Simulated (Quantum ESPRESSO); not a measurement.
# Band extrema and thermoelectric coefficients of BAs

Wanted: the gap, valleys, effective masses and constant-relaxation-time transport of BAs.

Calculated with Quantum ESPRESSO 7.5; DFT LDA, scalar-relativistic, plane waves, GBRV ultrasoft pseudopotentials.

## 1. Starting point

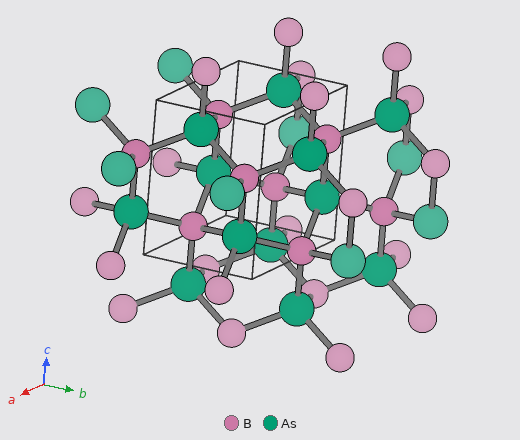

The starting structure, seen from a free direction (boron pink, arsenic teal). 2×2×1 cells are drawn. Some periodic images of atoms are drawn too.

## 2. A first look on a coarse mesh

A coarse mesh with broad smearing shows cheaply whether there is a gap and how far the cell is from rest. The later settings follow from it.

probe.in

```
&CONTROL
  calculation = 'scf'
  prefix      = 'x'
  outdir      = './tmp'
  pseudo_dir  = './pseudo'
  tprnfor     = .true.
  tstress     = .true.
  verbosity   = 'high'
/
&SYSTEM
  ibrav       = 0
  nat         = 4
  ntyp        = 2
  ecutwfc     = 40.0
  ecutrho     = 240.0
  occupations = 'smearing'
  smearing    = 'gaussian'
  degauss     = 0.01
/
&ELECTRONS
  conv_thr         = 1.0d-07
  mixing_beta      = 0.7
  electron_maxstep = 100
/
ATOMIC_SPECIES
 B      10.8100  B.upf
 As     74.9216  As.upf
CELL_PARAMETERS angstrom
     3.390934006    0.000000000    0.000000000
    -1.695467003    2.936634992    0.000000000
     0.000000000    0.000000000    5.609546000
ATOMIC_POSITIONS crystal
 B      0.333333333   0.666666667   0.374676000
 B      0.666666667   0.333333333   0.874676000
 As     0.333333333   0.666666667   0.000323000
 As     0.666666667   0.333333333   0.500323000
K_POINTS automatic
 6 6 4 0 0 0
```

The run is started by

```console
$ OMP_NUM_THREADS=1 mpirun -n 4 pw.x -nk 4 -in probe.in > probe.out
```

Output:

```text
Program PWSCF v.7.5

     This program is part of the open-source Quantum ESPRESSO suite
     for quantum simulation of materials; please cite
         "P. Giannozzi et al., J. Phys.:Condens. Matter 21 395502 (2009);
         "P. Giannozzi et al., J. Phys.:Condens. Matter 29 465901 (2017);
         "P. Giannozzi et al., J. Chem. Phys. 152 154105 (2020);
     in publications or presentations arising from this work. More details at

     Message from routine setup:
     using ibrav=0 with symmetry is DISCOURAGED, use correct ibrav instead

     G-vector sticks info
     --------------------
     sticks:   dense  smooth     PW     G-vecs:    dense   smooth      PW
     Sum         673     451    139                23669    12853    2237

     Using Slab Decomposition

     bravais-lattice index     =            0
     lattice parameter (alat)  =       6.4079  a.u.
     unit-cell volume          =     376.9586 (a.u.)^3
     number of atoms/cell      =            4
     number of atomic types    =            2
     number of electrons       =        16.00
     number of Kohn-Sham states=           12
     kinetic-energy cutoff     =      40.0000  Ry
     charge density cutoff     =     240.0000  Ry
     scf convergence threshold =      1.0E-07
     mixing beta               =       0.7000
     number of iterations used =            8  plain     mixing
     Exchange-correlation= SLA  PZ   NOGX NOGC
                           (   1   1   0   0   0   0   0)

     celldm(1)=   6.407937  celldm(2)=   0.000000  celldm(3)=   0.000000
     celldm(4)=   0.000000  celldm(5)=   0.000000  celldm(6)=   0.000000

     crystal axes: (cart. coord. in units of alat)
               a(1) = (   1.000000   0.000000   0.000000 )
               a(2) = (  -0.500000   0.866025   0.000000 )
               a(3) = (   0.000000   0.000000   1.654278 )

     reciprocal axes: (cart. coord. in units 2 pi/alat)
               b(1) = (  1.000000  0.577350 -0.000000 )
               b(2) = (  0.000000  1.154701  0.000000 )
               b(3) = (  0.000000 -0.000000  0.604493 )

     PseudoPot. # 1 for B  read from file:
     ./pseudo/B.upf
     Pseudo is Ultrasoft + core correction, Zval =  3.0
     Using radial grid of  781 points,  4 beta functions with:
                l(1) =   0
                l(2) =   0
                l(3) =   1
                l(4) =   1
     Q(r) pseudized with  8 coefficients,  rinner =    1.100   1.100   1.100

     PseudoPot. # 2 for As read from file:
     ./pseudo/As.upf
     Pseudo is Ultrasoft + core correction, Zval =  5.0
     Using radial grid of  875 points,  6 beta functions with:
                l(1) =   0
                l(2) =   0
                l(3) =   1
                l(4) =   1
                l(5) =   2
                l(6) =   2
     Q(r) pseudized with  8 coefficients,  rinner =    1.300   1.300   1.300
                                                       1.300   1.300

     atomic species   valence    mass     pseudopotential
     B                 3.00    10.81000     B ( 1.00)
     As                5.00    74.92160     As( 1.00)

     12 Sym. Ops. (no inversion) found ( 6 have fractional translation)

                                    s                        frac. trans.

      isym =  1     identity

 cryst.   s( 1) = (     1          0          0      )
                  (     0          1          0      )
                  (     0          0          1      )

 cart.    s( 1) = (  1.0000000  0.0000000  0.0000000 )
                  (  0.0000000  1.0000000  0.0000000 )
                  (  0.0000000  0.0000000  1.0000000 )

      isym =  2     180 deg rotation - cart. axis [0,0,1]

 cryst.   s( 2) = (    -1          0          0      )    f =( -0.0000000 )
                  (     0         -1          0      )       ( -0.0000000 )
                  (     0          0          1      )       (  0.5000000 )

 cart.    s( 2) = ( -1.0000000  0.0000000  0.0000000 )    f =( -0.0000000 )
                  (  0.0000000 -1.0000000  0.0000000 )       ( -0.0000000 )
                  (  0.0000000  0.0000000  1.0000000 )       (  0.8271388 )

      isym =  3      60 deg rotation - cryst. axis [0,0,1]

 cryst.   s( 3) = (     1          1          0      )    f =(  0.0000000 )
                  (    -1          0          0      )       (  0.0000000 )
                  (     0          0          1      )       (  0.5000000 )

 cart.    s( 3) = (  0.5000000 -0.8660254  0.0000000 )    f =(  0.0000000 )
                  (  0.8660254  0.5000000  0.0000000 )       (  0.0000000 )
                  (  0.0000000  0.0000000  1.0000000 )       (  0.8271388 )

      isym =  4      60 deg rotation - cryst. axis [0,0,-1]

 cryst.   s( 4) = (     0         -1          0      )    f =(  0.0000000 )
                  (     1          1          0      )       ( -0.0000000 )
                  (     0          0          1      )       (  0.5000000 )

 cart.    s( 4) = (  0.5000000  0.8660254  0.0000000 )    f =(  0.0000000 )
                  ( -0.8660254  0.5000000  0.0000000 )       ( -0.0000000 )
                  (  0.0000000  0.0000000  1.0000000 )       (  0.8271388 )

      isym =  5     120 deg rotation - cryst. axis [0,0,1]

 cryst.   s( 5) = (     0          1          0      )
                  (    -1         -1          0      )
                  (     0          0          1      )

 cart.    s( 5) = ( -0.5000000 -0.8660254  0.0000000 )
                  (  0.8660254 -0.5000000  0.0000000 )
                  (  0.0000000  0.0000000  1.0000000 )

      isym =  6     120 deg rotation - cryst. axis [0,0,-1]

 cryst.   s( 6) = (    -1         -1          0      )
                  (     1          0          0      )
                  (     0          0          1      )

 cart.    s( 6) = ( -0.5000000  0.8660254  0.0000000 )
                  ( -0.8660254 -0.5000000  0.0000000 )
                  (  0.0000000  0.0000000  1.0000000 )

      isym =  7     inv. 180 deg rotation - cart. axis [0,1,0]

 cryst.   s( 7) = (     1          0          0      )    f =(  0.0000000 )
                  (    -1         -1          0      )       ( -0.0000000 )
                  (     0          0          1      )       (  0.5000000 )

 cart.    s( 7) = (  1.0000000  0.0000000  0.0000000 )    f =(  0.0000000 )
                  (  0.0000000 -1.0000000  0.0000000 )       ( -0.0000000 )
                  (  0.0000000  0.0000000  1.0000000 )       (  0.8271388 )

      isym =  8     inv. 180 deg rotation - cart. axis [1,0,0]

 cryst.   s( 8) = (    -1          0          0      )
[...]
occupation numbers
[...]
k = 0.0000-0.5774 0.0000 (  1594 PWs)   bands (ev):

[...]
occupation numbers
[...]
k = 0.0000-0.5774 0.1511 (  1612 PWs)   bands (ev):

[...]
occupation numbers
[...]
k = 0.0000-0.5774-0.3022 (  1616 PWs)   bands (ev):

[...]
occupation numbers
[...]
k = 0.1667 0.2887 0.0000 (  1617 PWs)   bands (ev):

[...]
occupation numbers
[...]
k = 0.1667 0.2887 0.1511 (  1614 PWs)   bands (ev):

[...]
occupation numbers
[...]
k = 0.1667 0.2887-0.3022 (  1618 PWs)   bands (ev):

[...]
occupation numbers
[...]
k = 0.1667 0.4811 0.0000 (  1602 PWs)   bands (ev):

[...]
occupation numbers
[...]
k = 0.1667 0.4811 0.1511 (  1602 PWs)   bands (ev):

[...]
occupation numbers
[...]
k = 0.1667 0.4811-0.3022 (  1604 PWs)   bands (ev):

    -3.9250  -3.9250   0.2376   0.2376   3.5464   3.5464   5.2348   5.2348
    10.8863  10.8863  12.6046  12.6046

     occupation numbers
     1.0000   1.0000   1.0000   1.0000   1.0000   1.0000   1.0000   1.0000
     0.0000   0.0000   0.0000   0.0000

          k = 0.3333 0.5774 0.0000 (  1608 PWs)   bands (ev):

    -3.5250  -3.5250   0.9266   0.9266   1.3510   3.5803   3.5803   3.8167
     9.6127  14.2439  14.2440  15.5989

     occupation numbers
     1.0000   1.0000   1.0000   1.0000   1.0000   1.0000   1.0000   1.0000
     0.0000   0.0000   0.0000   0.0000

          k = 0.3333 0.5774 0.1511 (  1614 PWs)   bands (ev):

    -3.4474  -3.4474   0.3591   0.3591   1.5983   3.2579   4.5450   4.5450
    10.6886  12.4061  12.4061  15.3640

     occupation numbers
     1.0000   1.0000   1.0000   1.0000   1.0000   1.0000   1.0000   1.0000
     0.0000   0.0000   0.0000   0.0000

          k = 0.3333 0.5774-0.3022 (  1614 PWs)   bands (ev):

    -3.3608  -3.3608  -0.0643  -0.0643   2.2991   2.2991   5.5263   5.5263
    10.9338  10.9338  13.1105  13.1105

     occupation numbers
     1.0000   1.0000   1.0000   1.0000   1.0000   1.0000   1.0000   1.0000
     0.0000   0.0000   0.0000   0.0000

     the Fermi energy is     8.8028 ev

!    total energy              =     -92.37737155 Ry
     estimated scf accuracy    <       0.00000002 Ry
     smearing contrib. (-TS)   =      -0.00000000 Ry
     internal energy E=F+TS    =     -92.37737155 Ry

     The total energy is F=E-TS. E is the sum of the following terms:
     one-electron contribution =      12.73322766 Ry
     hartree contribution      =       2.58594239 Ry
     xc contribution           =     -68.20272809 Ry
     ewald contribution        =     -39.49381350 Ry

     convergence has been achieved in   8 iterations

     Forces acting on atoms (cartesian axes, Ry/au):

     atom    1 type  1   force =    -0.00000000    0.00000000    0.00054872
     atom    2 type  1   force =     0.00000000    0.00000000    0.00054872
     atom    3 type  2   force =    -0.00000000   -0.00000000   -0.00054872
     atom    4 type  2   force =     0.00000000    0.00000000   -0.00054872
     The non-local contrib.  to forces
     atom    1 type  1   force =     0.00000000    0.00000000   -0.00027150
     atom    2 type  1   force =     0.00000000   -0.00000000   -0.00027150
     atom    3 type  2   force =    -0.00000000    0.00000000   -0.01589773
     atom    4 type  2   force =     0.00000000   -0.00000000   -0.01589773
     The ionic contribution  to forces
     atom    1 type  1   force =     0.00000001   -0.00000000   -0.07606297
     atom    2 type  1   force =    -0.00000001    0.00000000   -0.07606297
     atom    3 type  2   force =     0.00000001   -0.00000000    0.07606297
     atom    4 type  2   force =    -0.00000001    0.00000000    0.07606297
     The local contribution  to forces
     atom    1 type  1   force =     0.00000000   -0.00000000    0.07635664
     atom    2 type  1   force =    -0.00000001    0.00000000    0.07635664
     atom    3 type  2   force =     0.00000001   -0.00000001   -0.05802041
     atom    4 type  2   force =    -0.00000004    0.00000002   -0.05802040
     The core correction contribution to forces
[...]
The Hubbard contrib.    to forces
     atom    1 type  1   force =     0.00000000    0.00000000    0.00000000
     atom    2 type  1   force =     0.00000000    0.00000000    0.00000000
     atom    3 type  2   force =     0.00000000    0.00000000    0.00000000
     atom    4 type  2   force =     0.00000000    0.00000000    0.00000000
     The SCF correction term to forces
     atom    1 type  1   force =    -0.00000000    0.00000000   -0.00000074
     atom    2 type  1   force =     0.00000000   -0.00000000   -0.00000074
     atom    3 type  2   force =     0.00000000   -0.00000000    0.00000315
     atom    4 type  2   force =    -0.00000000    0.00000000    0.00000315

     Total force =     0.001097     Total SCF correction =     0.000005

     Computing stress (Cartesian axis) and pressure

          total   stress  (Ry/bohr**3)                   (kbar)     P=      -59.03
  -0.00040027   0.00000000   0.00000000          -58.88        0.00        0.00
   0.00000000  -0.00040027   0.00000000            0.00      -58.88        0.00
   0.00000000   0.00000000  -0.00040337            0.00        0.00      -59.34

     kinetic stress (kbar)   4208.28      0.00      0.00
                                0.00   4208.28      0.00
                                0.00      0.00   4200.80

     local   stress (kbar)   6672.51     -0.00     -0.00
                               -0.00   6672.51      0.00
                               -0.00      0.00   6498.04

     nonloc. stress (kbar)  -4097.79     -0.00      0.00
                               -0.00  -4097.79      0.00
                                0.00      0.00  -4076.79

     hartree stress (kbar)    314.65      0.00      0.00
                                0.00    314.65     -0.00
                                0.00     -0.00    379.84

     exc-cor stress (kbar)  20353.80      0.00      0.00
                                0.00  20353.80      0.00
                                0.00      0.00  20353.80

     corecor stress (kbar) -22342.42     -0.00      0.00
                               -0.00 -22342.42     -0.00
                                0.00     -0.00 -22338.72

     ewald   stress (kbar)  -5167.92      0.00     -0.00
                                0.00  -5167.92      0.00
                               -0.00      0.00  -5076.30

     hubbard stress (kbar)      0.00      0.00      0.00
                                0.00      0.00      0.00
                                0.00      0.00      0.00

     DFT-D   stress (kbar)      0.00      0.00      0.00
[...]
XDM     stress (kbar)      0.00      0.00      0.00
[...]
dft-nl  stress (kbar)      0.00      0.00      0.00
                                0.00      0.00      0.00
                                0.00      0.00      0.00

     TS-vdW  stress (kbar)      0.00      0.00      0.00
                                0.00      0.00      0.00
                                0.00      0.00      0.00

     MDB     stress (kbar)      0.00      0.00      0.00
                                0.00      0.00      0.00
                                0.00      0.00      0.00

     3D-RISM stress (kbar)      0.00      0.00      0.00
                                0.00      0.00      0.00
                                0.00      0.00      0.00

     Writing all to output data dir ./tmp/x.save/ :
     XML data file, charge density, pseudopotentials, collected wavefunctions

   JOB DONE.
```

Wall time 3.5 s (4 MPI ranks of Intel Xeon Platinum 8488C (Sapphire Rapids), shared host); peak memory 0.08 GiB.

A gap read on the k-mesh alone can miss the band edges.

This step gave:

* free energy: -1256.8582 eV
* energy per atom: -314.2145 eV
* volume per atom: 13.96 Å³
* pressure: -5.903 GPa
* gap on the ground-state mesh: 1.080 eV

The cell starts stretched (-5.9 GPa), and the mesh shows a gap of 1.08 eV.

[end of part 1 of 6]

[Launcher and loader lines and one remark on files are left out of these logs.]

[Logs are printed without paths, hosts, clocks, repeated set-up lines and the standing remarks that a program may print on its own settings, such as how far it seeks lower states.]

[Hosts, paths, dates, database ids (printed as entryN), source tags and the programs' standing remarks are cut or masked in the printed files.]
